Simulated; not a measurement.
# CdBr₂: anisotropic transport of electrons

CdBr₂ (space group R3̄m, No. 166); a = 3.913 Å and c = 18.347 Å. The plot compares the c axis with directions perpendicular to it, at 300 K. The bands were computed in the unnamed code with LDA on 15 × 15 × 15 k-points. Transport follows from them with one relaxation time τ for all states and with bands that stay as they are when carriers are added. The cell was relaxed with the same functional.

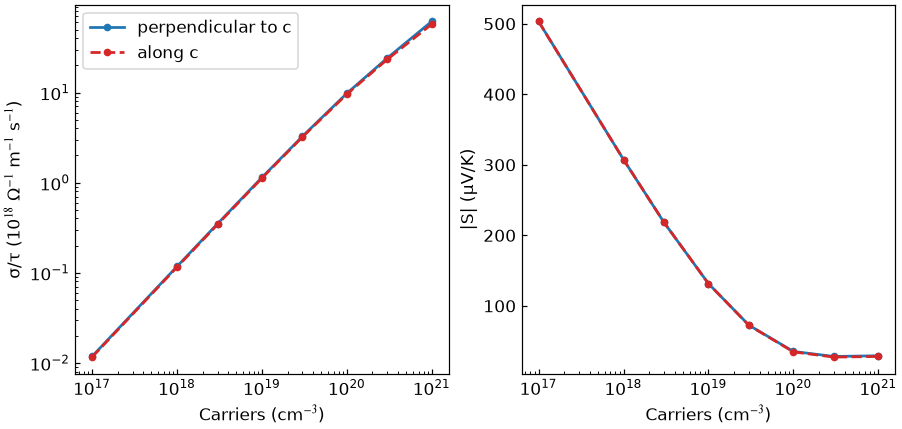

At 10²⁰ electrons per cm³ σ/τ is nearly the same in both directions, and |S| is 35 µV/K in both. The ratio is that of σ/τ; a relaxation time that depends on direction would change it. Spin–orbit coupling is left out.

Wall times in the study that this comes from, which may hold more runs than are used here (unnamed code, LDA, CdBr2, 3 atoms, cutoff 420 eV), all on 2 threads of Intel Xeon Platinum 8488C (Sapphire Rapids), shared host:

| run | k-mesh | dense mesh | runs | wall time |
| --- | --- | --- | --- | --- |
| SCF | 6×6×6 | – | 1 | 2.4 s |
| cell relaxation | 9×9×9 | – | 3 | 16 to 22 s each |
| SCF, dense-mesh levels and bands, from a saved state | 9×9×9 | 15×15×15 | 1 | 10 s |
| SCF and states at listed k-points, from a saved state | 9×9×9 | – | 3 | 3.6 to 7.3 s each |
